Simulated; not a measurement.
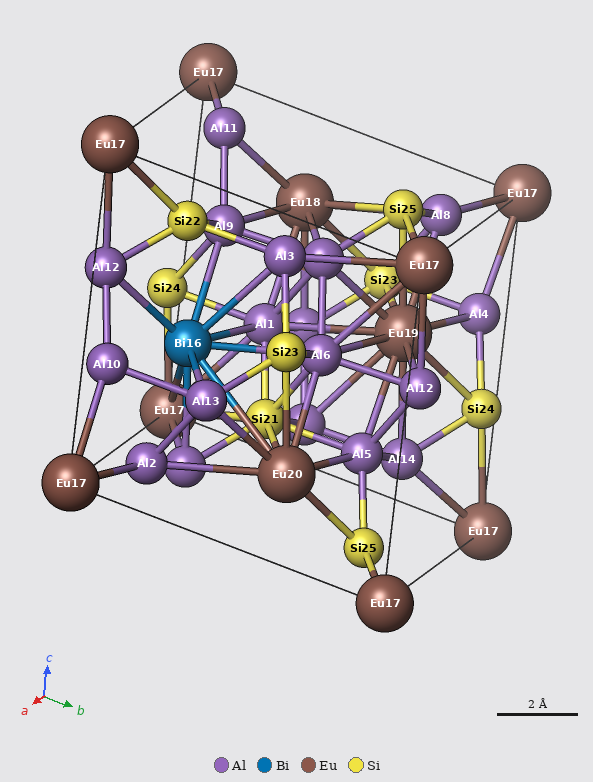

*The structure (ball-and-stick view of the cell of the calculation, seen slightly off an axis; atoms are numbered from 1 in the order of the input). An atom can appear more than once, as a periodic image.*

## Single-point calculation of Eu$_{4}$Al$_{15}$BiSi$_{5}$ (part 1 of 2)

- system: Eu$_{4}$Al$_{15}$BiSi$_{5}$ (25 atoms in the cell)
- method: DFT PBE, scalar-relativistic, plane waves, PAW, spin-polarised

The structure derives from a Materials Project entry. It belongs to a series of runs on one base structure; here: search for the state of the open shells. Figures and captions count atoms from 1; the log counts them from 0 in places.

The input:
```yaml
crystal:
  lattice:
    - [6.4103218019, -2.1367739339, 5.5313515592]
    - [-2.1367739339, -6.4103218019, -5.5313515592]
    - [2.1367739339, 6.4103218019, -5.5313515592]
  atoms:
    - { symbol: Al, position: [0.2971015771, 0.3486444732, 0.446555097] }
    - { symbol: Al, position: [0.700728854, 0.1486518464, 0.0498881857] }
    - { symbol: Al, position: [0.9033078676, 0.5518885974, 0.849358134] }
    - { symbol: Al, position: [0.0946061725, 0.9428347838, 0.6459352235] }
    - { symbol: Al, position: [0.5025391071, 0.746876671, 0.2504041738] }
    - { symbol: Al, position: [0.7006211498, 0.6413565993, 0.5458589701] }
    - { symbol: Al, position: [0.104171893, 0.4522741821, 0.1466585971] }
    - { symbol: Al, position: [0.2978630446, 0.8464576137, 0.9476661872] }
    - { symbol: Al, position: [0.4968045571, 0.2438687815, 0.7434866023] }
    - { symbol: Al, position: [0.902768604, 0.0490090839, 0.3518141713] }
    - { symbol: Al, position: [0.4024458408, 0.1851846318, 0.9902019944] }
    - { symbol: Al, position: [0.7983103274, 0.9818030672, 0.5902394104] }
    - { symbol: Al, position: [0.001437346, 0.3896257733, 0.3861512853] }
    - { symbol: Al, position: [0.1971646099, 0.7868241419, 0.1842437915] }
    - { symbol: Al, position: [0.6015414781, 0.5864587599, 0.7898375265] }
    - { symbol: Bi, position: [0.6020998506, 0.2049872245, 0.4042787774] }
    - { symbol: Eu, position: [0.0012334182, 0.0061068373, 0.0065566808], spin: 6.0 }
    - { symbol: Eu, position: [0.2058596648, 0.402869772, 0.8065053797], spin: -6.0 }
    - { symbol: Eu, position: [0.3946469102, 0.8002270503, 0.6028198211], spin: 6.0 }
    - { symbol: Eu, position: [0.7986504002, 0.6054089544, 0.2027892859], spin: 6.0 }
    - { symbol: Si, position: [0.400418808, 0.412190459, 0.2117462999] }
    - { symbol: Si, position: [0.7987995392, 0.2139925293, 0.8112491083] }
    - { symbol: Si, position: [1.0032743748, 0.6168038774, 0.6107016625] }
    - { symbol: Si, position: [0.1982151339, 0.0119758966, 0.4124466975] }
    - { symbol: Si, position: [0.6015455595, 0.813032482, 0.0168717645] }
basis:
  ecutwfc: 420
kpoints:
  mp_grid: { grid: [1, 1, 1], shift: [0.0, 0.0, 0.0] }
hamiltonian:
  xc: pbe
scf:
  occupations: { method: gaussian, width: 0.05 }
output:
  forces: true
  stress: true
  eigenvalues: true
  populations: true
  hubbard: { sites: [{ species: Eu, l: f }] }
magnetization:
  spin_polarized: true
```

Hardware: 8 threads of Arm Neoverse V2, 24 GiB of memory available, shared host.

Launch command:
```bash
dft run input.yaml --threads 8 --pin off --max-ram 14336MiB --backend cpu --events-out ev --progress --plain --runs-dir out
```

Output:
```
Warning: where an SCF of this run starts from atoms to list the orders of its open shells, Eu (sites 16, 18, 19, from 0) starts with 6.32 μB on its 4f shell, in the place of the 6.00 μB that the deck gives it: an open f shell starts with all that it can hold by Hund's first rule. To start from spheres of the given moment, type scf.initial_density.shell_occupations: []
Warning: where an SCF of this run starts from atoms to list the orders of its open shells, Eu (site 17, from 0) starts with -6.32 μB on its 4f shell, in the place of the -6.00 μB that the deck gives it: an open f shell starts with all that it can hold by Hund's first rule. To start from spheres of the given moment, type scf.initial_density.shell_occupations: []
Eu: projections on atomic orbitals take those of the free atom [Kr 4d10] 4f7 5s2 5p6 5d0 6s2, of charge +0.00 (hamiltonian.pseudopotentials.projection_atoms); the dataset's partial waves leave at most 1.0e-3 of an orbital's norm unspanned inside its sphere
Engine: dft, aarch64-unknown-linux-gnu
Pseudopotentials: kind: paw
Pseudopotential: Al, paw, valence charge 3, recommended cutoff 420 eV (normal), Al.paw
Pseudopotential: Bi, paw, valence charge 15, recommended cutoff 420 eV (normal), Bi.paw
Pseudopotential: Eu, paw, valence charge 17, recommended cutoff 420 eV (normal), Eu.paw
Pseudopotential: Si, paw, valence charge 4, recommended cutoff 420 eV (normal), Si.paw
Functional definition: PBE
  parameter kappa = 0.804
  parameter beta = 0.06672455060314922
  exchange = pbe_x(kappa = kappa, mu = beta*pi^2/3)
  correlation = pbe_c(beta = beta)
Crystal: 25 atoms, lattice volume = 505.101 Å³
Basis set: ecut = 420 eV, 9891 PW (Γ), exchange–correlation on 120×120×120 points (8 copies of the dense FFT grid, shifted against one another)
Bands: 111, of which v1, the nominal top of the filled ones, is band 74 counted from 1 (73 counted from 0)
Symmetry: 1 space group operations
Space group: P1 (ITA 1), of the structure as read, at distance tolerance 8.0e-5 Å
Magnetic group: BNS 1.1 (UNI 1), of the structure as read, at distance tolerance 8.0e-5 Å
k-points: 1
Non-local potential: Al, projectors of the file, l = 0: 2, l = 1: 2, l = 2: 1
Non-local potential: Bi, projectors of the file, l = 0: 2, l = 1: 2, l = 2: 2, l = 3: 2
Non-local potential: Eu, projectors of the file, l = 0: 3, l = 1: 2, l = 2: 2, l = 3: 3
Non-local potential: Si, projectors of the file, l = 0: 2, l = 1: 2, l = 2: 2
PAW form: soft (Blöchl's): semilocal exchange-correlation on the pseudo side does not see the compensation charge
PAW one-centre angular grid: Al, 110 points (default); XC on 64 Gauss nodes
PAW one-centre angular grid: Bi, 590 points (default); XC on 64 Gauss nodes
PAW one-centre angular grid: Eu, 590 points (default); XC on 64 Gauss nodes
PAW one-centre angular grid: Si, 110 points (default); XC on 64 Gauss nodes
Initial density: superposition of atomic densities (chi_scale 0.1, normalization cell)
Starting moments: Σ|m| = 24 μB on 4 of 25 sites
Initial wavefunctions: pseudopotential atomic-orbital guess
Functional: x = pbe(κ = 0.804, μ = 0.2195149727645171), c = pbe(β = 0.06672455060314922)
SCF iter   1: F=—  HF=-58707.774326 eV  |F-HF|=—  |Δ(HF+E_count)|=         —  Δρ=2.14e-2 (↑2.14e-2 ↓1.93e-2)  dr2=6.70e0  dr2_m=1.05e0  M=13.993 μB ∫|m|=27.203 μB  β_m=0.30  ethr=3.10e-3  ⟨swp⟩=6.5  Hψ=1019  notcnv=0  defer=8
Mixer restart at iter 1: flushing history
preconditioner: auto → Resta (q_TF=auto, 2.224 Å⁻¹)  ε∞=9.0  [insulator: Δε(μ)=0.183 eV  Ē_g=6.027 eV  σ=0.050 eV  W_gap=0.99  n_scr=86 (ndim 8)  ℏωp=17.0 eV  f_vac=0.000  D(μ)=1.24/eV (n_scr^D=0)  ε∞_Penn≈9.0]
spin=Collinear: Resta preconditioning applied to the charge; magnetization (m = ρ↑ − ρ↓) channel mixes plain (no charge-response kernel on spin).
SCF iter   2: F=—  HF=-58707.858677 eV  |F-HF|=—  |Δ(HF+E_count)|=   8.44e-2  Δρ=1.52e-2 (↑1.52e-2 ↓1.41e-2)  dr2=3.21e0  dr2_m=5.17e-1  M=13.999 μB ∫|m|=27.343 μB  β_m=0.60  ethr=3.10e-3  ⟨swp⟩=2.5  Hψ=280  notcnv=0  defer=47
SCF iter   3: F=—  HF=-58708.600541 eV  |F-HF|=—  |Δ(HF+E_count)|=   7.42e-1  Δρ=9.19e-3 (↑9.19e-3 ↓5.84e-3)  dr2=5.61e-1  dr2_m=1.39e-1  M=14.000 μB ∫|m|=27.983 μB  β_m=0.61  ethr=2.17e-3  ⟨swp⟩=3.0  Hψ=324  notcnv=0  defer=47
SCF iter   4: F=—  HF=-58709.071464 eV  |F-HF|=—  |Δ(HF+E_count)|=   4.71e-1  Δρ=3.78e-3 (↑3.78e-3 ↓2.50e-3)  dr2=1.55e-1  dr2_m=1.91e-2  M=14.000 μB ∫|m|=28.120 μB  β_m=0.80  ethr=3.79e-4  ⟨swp⟩=3.0  Hψ=398  notcnv=0  defer=47
SCF iter   5: F=—  HF=-58709.387996 eV  |F-HF|=—  |Δ(HF+E_count)|=   3.17e-1  Δρ=2.39e-3 (↑2.39e-3 ↓1.48e-3)  dr2=5.38e-2  dr2_m=7.41e-3  M=14.000 μB ∫|m|=28.368 μB  β_m=0.83  ethr=1.05e-4  ⟨swp⟩=3.0  Hψ=458  notcnv=0  defer=47
SCF iter   6: F=—  HF=-58709.429688 eV  |F-HF|=—  |Δ(HF+E_count)|=   4.17e-2  Δρ=5.03e-4 (↑5.03e-4 ↓2.43e-4)  dr2=2.70e-3  dr2_m=2.57e-4  M=14.000 μB ∫|m|=28.420 μB  β_m=0.92  ethr=3.63e-5  ⟨swp⟩=3.0  Hψ=417  notcnv=0  defer=47
SCF iter   7: F=—  HF=-58709.430890 eV  |F-HF|=—  |Δ(HF+E_count)|=   1.20e-3  Δρ=4.10e-4 (↑1.12e-4 ↓4.10e-4)  dr2=9.86e-4  dr2_m=1.95e-4  M=14.000 μB ∫|m|=28.417 μB  β_m=0.74  ethr=1.82e-6  ⟨swp⟩=2.5  Hψ=406  notcnv=0  defer=47
SCF iter   8: F=—  HF=-58709.430741 eV  |F-HF|=—  |Δ(HF+E_count)|=   1.49e-4  Δρ=1.40e-4 (↑1.40e-4 ↓5.25e-5)  dr2=1.23e-4  dr2_m=2.55e-5  M=14.000 μB ∫|m|=28.416 μB  β_m=0.72  ethr=6.66e-7  ⟨swp⟩=2.0  Hψ=374  notcnv=0  defer=47
SCF iter   9: F=—  HF=-58709.430833 eV  |F-HF|=—  |Δ(HF+E_count)|=   9.21e-5  Δρ=1.61e-5 (↑1.61e-5 ↓1.55e-5)  dr2=3.97e-6  dr2_m=3.81e-7  M=14.000 μB ∫|m|=28.419 μB  β_m=0.83  ethr=8.29e-8  ⟨swp⟩=2.0  Hψ=369  notcnv=0  defer=47
SCF iter  10: F=—  HF=-58709.431157 eV  |F-HF|=—  |Δ(HF+E_count)|=   3.24e-4  Δρ=1.11e-5 (↑8.12e-6 ↓1.11e-5)  dr2=1.11e-6  dr2_m=1.96e-7  M=14.000 μB ∫|m|=28.420 μB  β_m=0.92  ethr=2.68e-9  ⟨swp⟩=2.5  Hψ=377  notcnv=0  defer=47
SCF iter  11: F=—  HF=-58709.431158 eV  |F-HF|=—  |Δ(HF+E_count)|=   6.80e-7  Δρ=8.34e-6 (↑8.34e-6 ↓6.21e-6)  dr2=6.06e-7  dr2_m=1.18e-7  M=14.000 μB ∫|m|=28.420 μB  β_m=0.71  ethr=7.49e-10  ⟨swp⟩=2.0  Hψ=369  notcnv=0  defer=47
SCF iter  12: F=—  HF=-58709.431158 eV  |F-HF|=—  |Δ(HF+E_count)|=   2.55e-8  Δρ=1.95e-6 (↑1.28e-6 ↓1.95e-6)  dr2=3.25e-8  dr2_m=6.39e-9  M=14.000 μB ∫|m|=28.420 μB  β_m=0.75  ethr=4.09e-10  ⟨swp⟩=2.0  Hψ=369  notcnv=0  defer=47
SCF iter  13: F=—  HF=-58709.431158 eV  |F-HF|=—  |Δ(HF+E_count)|=   4.39e-8  Δρ=6.40e-7 (↑5.92e-7 ↓6.40e-7)  dr2=4.48e-9  dr2_m=8.19e-10  M=14.000 μB ∫|m|=28.420 μB  β_m=0.87  ethr=2.19e-11  ⟨swp⟩=3.0  Hψ=372  notcnv=0  defer=47
SCF iter  14: F=-58709.431158 eV  HF=-58709.431158 eV  |F-HF|=2.11e-8  |Δ(HF+E_count)|=   7.28e-9  Δρ=1.76e-6 (↑1.76e-6 ↓5.60e-7)  dr2=2.06e-8  dr2_m=3.92e-9  M=14.000 μB ∫|m|=28.420 μB  ethr=3.03e-12  ⟨swp⟩=16.5  Hψ=1510  notcnv=0
SCF 1 converged in 14 iterations: F = -58709.431158 eV  dr2 = 2.06e-8
  greatest PAW one-centre occupation: 1.000 electrons in one spin orbital (limit 2), on the Eu atom at site 16 (counted from 0), in its partial waves of l = 0
```

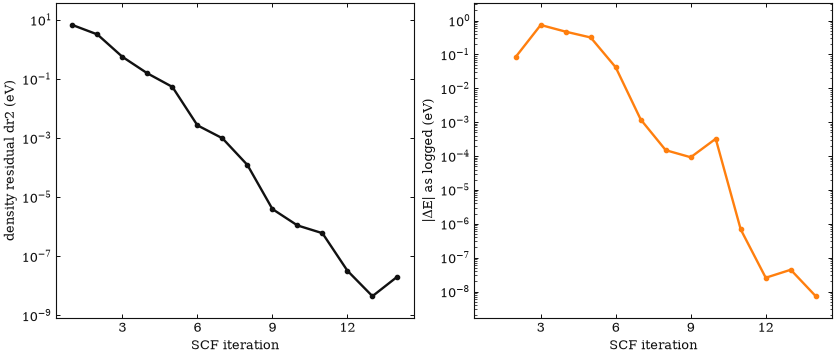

*Convergence of the self-consistent field: density residual dr2 and size of the energy change against the SCF iteration.*

The residual comes down, with one marked jump up, by a factor of about 5, at step 14.

```
WARN: an SCF from ferromagnetic starting moments (0.00, 0.00, 0.00, 0.00, 0.00, 0.00, 0.00, 0.00, 0.00, 0.00, 0.00, 0.00, 0.00, 0.00, 0.00, 0.00, 6.60, 6.61, 6.60, 6.59, 0.00, 0.00, 0.00, 0.00, 0.00 Bohr magnetons, atom by atom) was not made, by what the run has read of turns of its moments that order reads lower: the deck asks for what bars it, or types moments that do (magnetization.spin_polarized, in the input reference, names some of the keys), or the run goes by scf.lower_state_search: light, the default, which as a rule tries one only behind a close that has lost an order of both signs, or on which an open d or half-filled 4f shell of a PAW file has lost a moment that was set nearer to Hund's than to what is left; or, under a Hubbard U, one that names an f shell that the input leaves bare beside given moments, or a larger moment for a shell of low spin that is given one. standard, with a start from the atoms, tries one behind each close (in a relaxation, ahead of its steps or at their end). To set out from that order, type those moments (crystal.atoms[].spin; where shells were raised to Hund's moment, beside crystal.symmetry.detect: false) under scf.lower_state_search: light. The bands of the close that named these starting moments, or of the one ahead of a search that led to it (under cold or Methfessel-Paxton smearing those of the Gaussian ahead of it) read a cost of -10.44 meV for the turn to them, carried on from a small turn
SCF converged after 14 iterations
Magnetization: 14.0000 μB (81.0000 up, 67.0000 down)
Absolute magnetization: 28.4269 μB (∫|ρ↑−ρ↓|, with the PAW one-centre terms)
Spin contamination: 7.0744 ħ² per cell (⟨S²⟩ above its minimum at these occupations)
Per-site moments (μB) at R_I (Å): [(0.002004711879606006, 1.0753023781212563), (-0.0008190750902941135, 1.0757490292309644), (-0.0024323190697834157, 1.070025825506921), (0.002805285138176854, 1.0493375524419746), (0.001488560593363056, 1.0692679434709251), (0.0003080709756558229, 1.0639906290836367), (-0.0031861600536160204, 1.0727455355174391), (-0.002462329115451031, 1.0718805073680446), (0.0037129451725587737, 1.0643342766096302), (0.0041583116234742154, 1.0662946877745032), (0.005799459335285301, 1.0282022622884612), (-0.002514860141128812, 1.0334111968117954), (-0.0006815966381942436, 1.0265483614806645), (-0.006457015716264087, 1.0320536358330057), (-0.00021177426437942083, 1.0349808362281356), (0.021803445083588807, 1.334665109843233), (6.743287666565415, 1.3359542924845955), (-6.751402428093096, 1.3281092535279002), (6.735924985750631, 1.310281888630675), (6.7425180229125035, 1.324502088132787), (0.0017758815298903315, 1.0282022622884612), (-0.0054827277331313765, 1.0334111968117954), (0.00023099983233340903, 1.0265483614806645), (-0.009246602991261123, 1.0320536358330057), (-0.0024497662806344045, 1.0349808362281356)]
Free energy (F): -58709.431158 eV
Harris-Foulkes:  -58709.431158 eV  (|F-HF|=2.11e-8)
Internal energy: -58709.431158 eV  (E = F + TS)
E sigma→0 (E₀):  -58709.431158 eV
Fermi energy:    9.072248 eV
--- Per-component energies (eV) ---
  E_band       = -21.046140
  E_kinetic    = 2258.749607
  E_local      = -11476.113355  (includes V_loc(G=0)·N_el)
  E_nonlocal   = 2716.458162
  E_hartree    = 4666.852279
  E_xc         = -1738.803758
  E_vxc        = -1632.366622  (∫ρ·V_xc dr)
  E_paw        = -45775.614372  (= ΣΔE_a)
  E_vpaw       = -1221.467137  (= ΣTr[D̂ρ^β])
  E_aug_tail   = -0.000427  (compensation charges beyond the density's cutoff)
  E_ewald      = -9360.959295
  E_smearing   = -0.000000  (= −TS)
  E_closure    = 0.000000  (closes the sum)
  Σ components = -58709.431158   (vs F -58709.431158, Δ=0.00e0)
```

Time and hardware: the PBE single point behind this (25 atoms in its input) took 4.8 s (wall time) on 8 threads of Arm Neoverse V2. The machine was shared, so the time is rough. The program was a development build.
